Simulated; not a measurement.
## MgNiH (P4/mmm): the states at the Fermi level

```
Mg Ni H
1.0
     3.08812    0.00000    0.00000
     0.00000    3.08812    0.00000
     0.00000    0.00000    3.25702
Mg Ni H
1 1 1
Direct
  0.00000 0.00000 0.00000
  0.50000 0.50000 0.50000
  0.50000 0.50000 0.00000
```

Method: DFT r2SCAN, scalar-relativistic, plane waves, PAW; levels and slopes on a dense k mesh at the converged density. No spin polarisation. Mesh 24×24×24, interpolated with the band slopes. Unrelaxed database geometry. The cell comes from a database of computed structures, not from a measurement.

### 1. The sheets

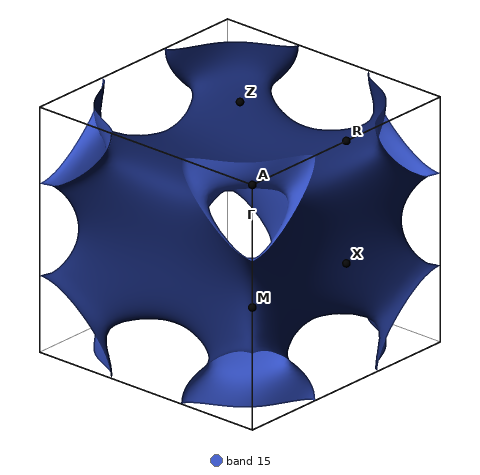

Fermi surface of this crystal. One band crosses. The brighter face of a sheet looks towards empty states.

**Describe the Fermi surface sheet by sheet.**

One band crosses the Fermi level; this is a three-dimensional metal. One further band (14) only grazes it, and is left out of the picture of the sheets.

Band 15: a multiply connected open sheet, with filled and empty regions both running through the repeated zones in all directions (the band is filled at Z, M, R and X and empty at Γ and A).

**How large are the density of states and the plasma frequency?**

The density of states at the Fermi level is 0.80 states/eV per primitive cell. The intraband plasma frequencies along the cartesian axes x, y and z of the cell as given are 5.6, 5.6 and 6.8 eV.

### 2. Cuts and bands

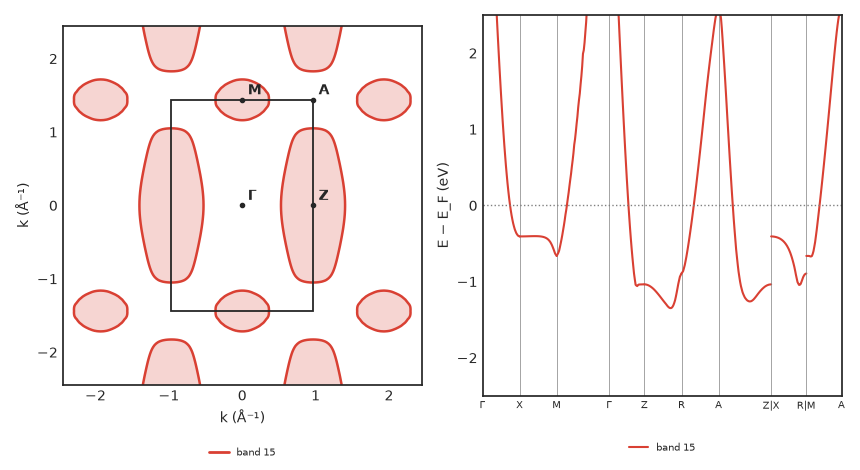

This crystal: cut through the Fermi surface in the plane through Γ, Z and M, filled states shaded, and the bands that cross the Fermi level.

**Give each band's level at the labelled points, in eV from the Fermi level.**

| band | Γ | Z | M | A | R | X |
| --- | --- | --- | --- | --- | --- | --- |
| band 15 | above | −1.04 | −0.66 | above | −0.89 | −0.41 |

Negative values are filled states; "above" and "below" lie outside the plotted window.

### 3. Weight on the atoms

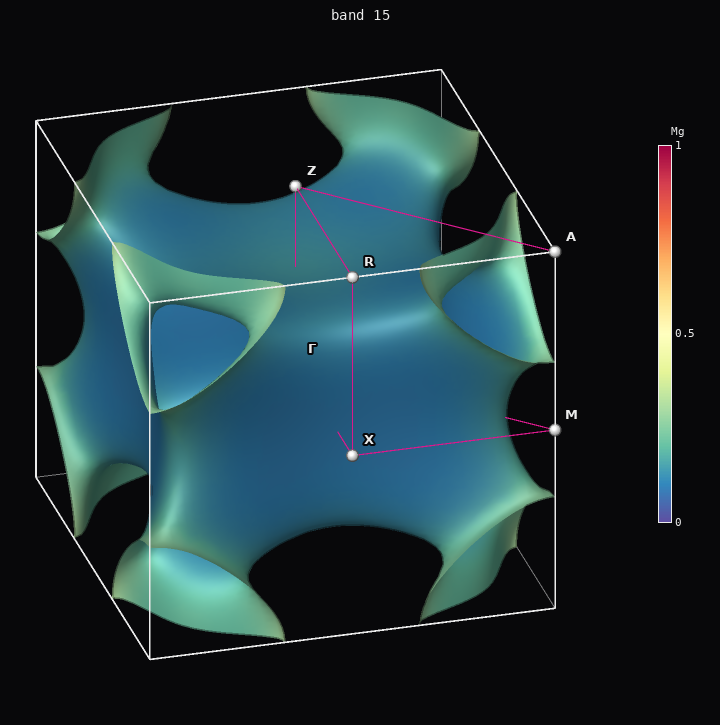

Fermi surface of this crystal, coloured by the weight of the states on Mg (Voronoi cells).

**How much Mg character do the sheets have, and what else?**

Band 15: Ni (72 %), Mg (14 %) and H (13 %).

### 4. Speeds

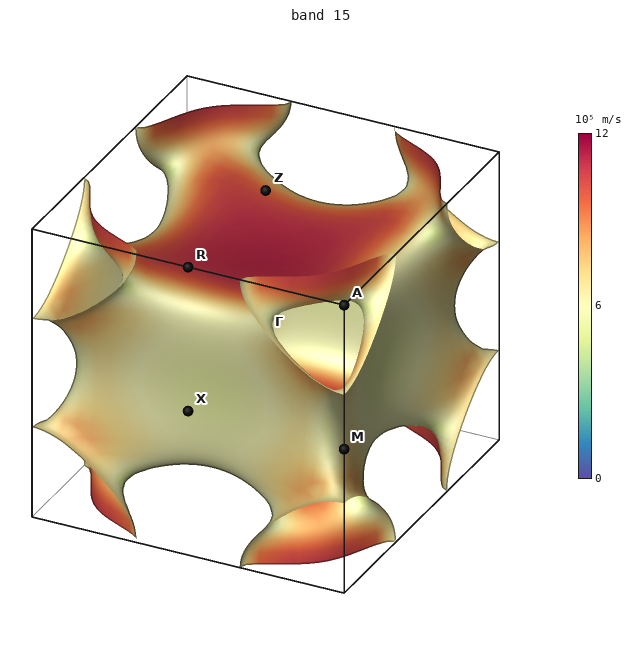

Fermi surface of this crystal, coloured by the Fermi speed.

**How fast are the electrons on each sheet?**

Band 15: 5.3 to 11 × 10⁵ m/s over most of the sheet, 7.2 × 10⁵ m/s on average over states.

A magnetic state wasn't tried and may lie lower. A band edge lies within 0.03 eV of the Fermi level, so pockets and density of states there aren't settled. Necks and pockets thinner than about two mesh steps aren't resolved, so separate pockets may in truth be joined.

Time for the whole run: 74 s on 1 thread of Intel(R) Xeon(R) Platinum 8259CL CPU @ 2.50GHz (Skylake/Cascade Lake) (shared host), peak memory 0.79 GiB.
